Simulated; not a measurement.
# N_O in ZrO2 (P2_1/c), charge 0, part 2 of 2

One charge state (0) of a substitutional impurity in ZrO2 (P2_1/c), run in a cell of 96 host atoms with 1 O taken out and 1 N put in.

Plane-wave PAW DFT, r2SCAN; relaxation and single points of a defect supercell.

So far: The structure; Relaxing the atoms, r2SCAN.

## 3. Levels and charges at this geometry

Level of this step: plane-wave PAW DFT, r2SCAN; single point of a neutral defect supercell on the structure relaxed with r2SCAN; PAW set soft_1.

Defect states can disperse in a cell of this size, so the energy is taken again at a 2×2×2 shifted mesh, on the relaxed structure. This run also reports how far each state near the gap is spread, and the spin density at the nuclei.

The sampling is now a 2×2×2 shifted mesh.

q0_M1.point/input.yaml reads:

```yaml
crystal:
  checkpoint: "../q0_M1.relax.run"
  host: checkpoint
basis:
  ecutwfc: 500
  xc_grid: 2
hamiltonian:
  xc: r2scan
  pseudopotentials: { kind: paw, paw: { folder: soft_1 } }
kpoints:
  mp_grid: { grid: [2, 2, 2], shift: [0.5, 0.5, 0.5] }
magnetization:
  spin_polarized: true
  initial_magnetization: 1
  spin_locking: { lock_magnetization: hard }
scf:
  occupations: { method: fermi_dirac, width: 0.01 }
  max_iter: 80
output:
  forces: true
  eigenvalues: true
  charged_corrections:
    epsilon: [[5.41, 0.0, 0.17], [0.0, 5.46, 0.0], [0.17, 0.0, 5.06]]
    static_epsilon: [[24.57, 0.0, 1.56], [0.0, 22.75, 0.0], [1.56, 0.0, 17.9]]
    defect_position: [0.465398, 0.416844, 0.577988]
  eigenstates: { localisation: true }
  populations: true
  efg: {}
checkpoint:
  read: "../q0_M1.relax.run"
  write: "../q0_M1.point.run"
  compress: false
  write_wavefunctions: false
  write_every: 100000
```

The run is started by

```
$ dft run input.yaml --threads 8 --pin off --max-ram 15073MiB --backend cpu --events-out ev --progress --plain --runs-dir out
```

Numbers of over 12 decimals in the logs are rounded to 6 here.

What it wrote:

```text
[...]
crystal.checkpoint: the structure is that of <dir>, a `relax` run, at its step 8: its result, under r2scan at a charge of 0 e; 96 atoms read, 0 with a starting moment; crystal.structure_sha256 for this input is
Zr: output.efg is read without spin–orbit coupling, which moves field gradients at and beside such atoms by some per cent and up to a factor of two; PAW files take it under magnetization.noncollinear and magnetization.spin_orbit
[...]
Crystal: 96 atoms, lattice volume = 1132.759 Å³
Basis set: ecut = 500 eV, 28759 PW (Γ), exchange–correlation on 160×160×160 points (8 copies of the dense FFT grid, shifted against one another)
Bands: 480, of which v1, the nominal top of the filled ones, is band 384 counted from 1 (383 counted from 0)
Symmetry: 1 space group operations
[...]
k-points: 4 of 8 (time reversal used)
[...]
Stability of the state it starts from, as read at its close in the collinear treatment: not read, because the mixer in use, unlike msr1, does not test its closes by its own steps (another_mixer); its run was given moments
Starting moments: Σ|m| = 1 μB on 96 of 96 sites; this step starts from the density that it was given
[...]
SCF iter   5: F=-170637.578365 eV  HF=-170637.578365 eV  |F-HF|=7.92e-9  |Δ(HF+E_count)|=   5.80e-8  Δρ=1.23e-6 (↑1.21e-6 ↓1.23e-6)  dr2=3.75e-8  dr2_τ=5.89e-10  dr2_m=2.38e-10  M=1.000 μB ∫|m|=1.161 μB  ethr=1.30e-11  ⟨swp⟩=4.6  Hψ=10892  notcnv=0
SCF 1 converged in 5 iterations: F = -170637.578365 eV  dr2 = 3.75e-8
[...]
this state was not tested for a lower state beside it, because the mixer in use, unlike msr1, does not test its closes by its own steps (another_mixer; see scf.mixing.algorithm and scf.lower_state_search)
SCF converged after 5 iterations
Magnetization: 1.0000 μB (384.0000 up, 383.0000 down)
Absolute magnetization: 1.1634 μB (∫|ρ↑−ρ↓|, with the PAW one-centre terms)
[...]
Per-site moments (μB) at R_I (Å): [(-0.00628024, 0.843157), (0.000929377, 0.848184), (0.000284779, 0.847508), [... 93 left out ...]
Free energy (F): -170637.578365 eV
[...]
Internal energy: -170637.578365 eV  (E = F + TS)
E sigma→0 (E₀):  -170637.578365 eV
Fermi energy:    11.242528 (↑ 12.253372, ↓ 11.242528) eV
[...]
--- Forces (eV/Å), atoms counted from 1 ---
  atom   1  Zr     0.00328647    -0.00723478     0.01212331
  atom   2  Zr    -0.00214115    -0.00172592     0.00416476
  [... 7 atoms left out ...]
  atom  10  O     -0.00161686     0.00631969    -0.00975654
  atom  11  O     -0.00491328    -0.00063716    -0.00318584
  [... 2 atoms left out ...]
  atom  14  Zr     0.00068551     0.00267874     0.00055129
  [... 8 atoms left out ...]
  atom  23  O     -0.00196368     0.00033751     0.00399706
  atom  24  N     -0.00216841    -0.00190250    -0.00548250
  [... 41 atoms left out ...]
  atom  66  O      0.00247830     0.00145099     0.00128585
  [... 10 atoms left out ...]
  atom  77  O     -0.00510188     0.00329466    -0.00246274
  [... 10 atoms left out ...]
  atom  88  Zr    -0.00011496    -0.00215179     0.00293017
  [... 1 atom left out ...]
  atom  90  O      0.00463461     0.00264913    -0.00039157
  [... 6 atoms left out ...]
  max |Σ_I F_I| component: 3.66e-3 eV/Å
--- PAW observables at the nuclei: V_zz in 10²¹ V/m², potentials from the cell's mean, atoms counted from 1 ---
  atom   1  Zr V_zz =    +6.772082   η = 0.5022   by run symmetry: allowed
            electrostatic potential = -5924.764638 V   contact ρ = 508398.166614 e/Å³   contact ρ_s (e/Å³): all electrons -0.189582, valence -0.200102
  [... 16 lines on atoms farther from the defect left out ...]
  atom  10  O  V_zz =    +1.039104   η = 0.8461   by run symmetry: allowed
[...]
atom  11  O  V_zz =    +1.504528   η = 0.8528   by run symmetry: allowed
[...]
atom  14  Zr V_zz =    +5.483257   η = 0.5686   by run symmetry: allowed
[...]
atom  23  O  V_zz =    +1.105426   η = 0.6493   by run symmetry: allowed
[...]
atom  24  N  V_zz =   +12.233729   η = 0.0790   by run symmetry: allowed
[...]
atom  66  O  V_zz =    -1.040447   η = 0.4522   by run symmetry: allowed
[...]
atom  77  O  V_zz =    -0.884389   η = 0.4926   by run symmetry: allowed
[...]
atom  88  Zr V_zz =    -5.319153   η = 0.8896   by run symmetry: allowed
[...]
atom  90  O  V_zz =    +1.013820   η = 0.2431   by run symmetry: allowed
[...]
--- Band table (eV; the first three rows and the last of 8) ---
[...]
[... further k-points left out ...]
--- Löwdin populations: 96 sites ---
  site symbol       q [e]    m [muB]
     0     Zr     10.4870    -0.0151
     1     Zr     10.4454     0.0017
  [... 7 atoms left out ...]
     9      O      6.7503     0.0105
    10      O      6.6943     0.0340
  [... 2 atoms left out ...]
    13     Zr     10.5044    -0.0033
  [... 8 atoms left out ...]
    22      O      6.6994     0.0094
    23      N      5.5907     0.8490
  [... 41 atoms left out ...]
    65      O      6.6998     0.0350
  [... 10 atoms left out ...]
    76      O      6.7018     0.0058
  [... 10 atoms left out ...]
    87     Zr     10.5110    -0.0107
  [... 1 atom left out ...]
    89      O      6.6948     0.0371
  [... 6 atoms left out ...]
  spilling = 0.004150 (of n_electrons = 767.000000)
```

The job ended after 4.5 min (8 threads of Arm Neoverse V2, shared host; peak memory 11 GiB; 35 min of CPU time).

Under r2SCAN at a 2×2×2 shifted mesh the largest force component on this structure is 0.01 eV/Å.

States next to the filling edge at the first k-point, on the run's own zero (eigenstates.tsv). The participation number counts the atoms that a state is spread over, of 96; bands count from 0.

```tsv
spin	band	energy (eV)	occupation	participation	largest share on	share
down	377	9.662	1.00	60.5	O35	0.04
down	378	9.704	1.00	38.5	O47	0.05
down	379	9.834	1.00	18.6	O36	0.10
down	380	9.907	1.00	20.4	O72	0.06
down	381	10.055	1.00	5.1	N24	0.42
down	382	10.496	1.00	3.4	N24	0.53
down	383	11.989	0.00	2.8	N24	0.59
down	384	14.303	0.00	64.9	Zr37	0.02
down	385	14.413	0.00	66.9	Zr50	0.02
down	386	14.540	0.00	64.3	Zr73	0.03
down	387	14.621	0.00	58.5	Zr87	0.03
up	378	9.651	1.00	53.2	O83	0.04
up	379	9.741	1.00	35.8	N24	0.08
up	380	9.815	1.00	10.4	N24	0.28
up	381	9.904	1.00	26.2	O29	0.05
up	382	9.939	1.00	20.0	N24	0.16
up	383	10.225	1.00	4.3	N24	0.46
up	384	14.300	0.00	64.8	Zr40	0.02
up	385	14.404	0.00	66.7	Zr51	0.02
up	386	14.534	0.00	65.3	Zr64	0.02
up	387	14.617	0.00	58.9	Zr87	0.03
up	388	14.652	0.00	48.2	Zr39	0.04
```

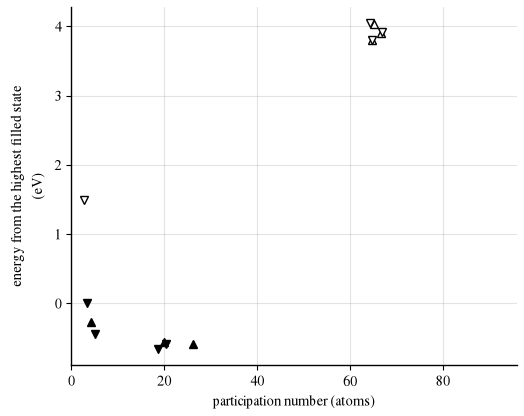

States next to the filling edge at the first k-point: energy against spread. Filled marks are occupied, open marks empty; triangles up and down are the spins.

Under r2SCAN at the first k-point of a 2×2×2 shifted mesh, the highest filled state is spin down, spread over 3 of 96 atoms, and the lowest empty one, 1.49 eV above it, is spin down, spread over 3 of 96 atoms.

Valence electrons by atom (Löwdin), nearest atoms first, with the excess over far atoms of the same element, which can also hold differences between inequivalent host sites (the log counts sites from 0):

```tsv
atom	distance from the centre (Å)	electrons	excess
N24	0.05	5.591	-
Zr14	2.12	10.504	0.057
Zr88	2.14	10.511	0.064
Zr1	2.17	10.487	0.040
O10	2.58	6.750	0.026
O77	2.62	6.702	-0.022
O11	2.77	6.694	-0.030
O66	2.81	6.700	-0.024
```

The largest moments in the atoms' spheres: N24 0.64, O90 0.04, O66 0.03, O11 0.03, O43 0.02, O58 0.01 μB.

Contact couplings A = (2/3) μ0 ge μB gN μN ρs / (2S h), for each element's most abundant magnetic isotope:

```tsv
atom	isotope	distance from the centre (Å)	contact spin density (e/Å³)	A (MHz)
N24	14N	0.05	0.600	28.7
Zr88	91Zr	2.14	-0.265	16.4
Zr14	91Zr	2.12	-0.223	13.8
Zr1	91Zr	2.17	-0.190	11.7
O11	17O	2.77	0.128	-11.5
O90	17O	2.84	0.107	-9.6
O66	17O	2.81	0.0959	-8.6
O43	17O	2.94	0.0649	-5.8
O58	17O	3.01	0.0443	-4.0
Zr3	91Zr	4.27	0.0378	-2.3
```

From the caveats of place-levels on the r2SCAN run of this state at a 2×2×2 shifted mesh, each cut to its opening words:

- charge 0 (1 μB): flagged: stability check not made

## 4. Outcome

```json
{
  "charge": "0",
  "total moment": "1.00 μB, locked in the input",
  "energy gained in the first finished relaxation of this state as set up": "2.19 eV, from the randomly displaced start",
  "largest displacement from the ideal sites": "0.09 Å",
  "neighbours of N24": "Zr 2.12, Zr 2.12, Zr 2.21, O 2.61, O 2.64, O 2.80, O 2.81, O 2.82, O 2.85 Å",
  "move of N24 off its site": "0.05 Å",
  "highest filled state at the first k-point": "spin down, spread over 3 of 96 atoms",
  "lowest empty state at the first k-point": "1.49 eV above it, spin down, spread over 3 of 96 atoms",
  "largest moment in an atom's sphere": "0.64 μB on N24",
  "largest contact hyperfine coupling": "29 MHz (14N, N24)"
}
```

**Reading.** At charge 0 the cell relaxes by 2.19 eV from its start (a figure that depends in part on that start) in its first finished relaxation; after the last one (r2SCAN) atoms stand up to 0.09 Å from the ideal sites; at the first k-point the highest filled state is spread over 3 of 96 atoms and the lowest empty one lies 1.49 eV above it. place-levels (r2SCAN) holds charge 0 at 1 μB, and puts (+1/0) at 0.79 eV and (0/−1) at 1.33 eV above the valence top, with a gap of 4.16 eV. The energy fell by 2.187 eV from the randomly displaced start; against the sites as typed, O23 ends farthest off, by 0.09 Å, once the mean shift is taken out. Keep in mind: r2SCAN makes the gap too small and tends to spread out bound carriers.

[Logs are printed without paths, hosts, clocks, repeated set-up lines and the standing remarks that a program may print on its own settings, such as how far it seeks lower states.]

[Hosts, paths, dates, database ids (printed as entryN), source tags and the programs' standing remarks are cut or masked in the printed files.]

[A defect's name tells the site on which it was built; relaxed atoms can leave that site.]

[For some hosts the program warned that the k-mesh of the response run may be too coarse for force constants and the static dielectric constant; such warnings are not shown here.]
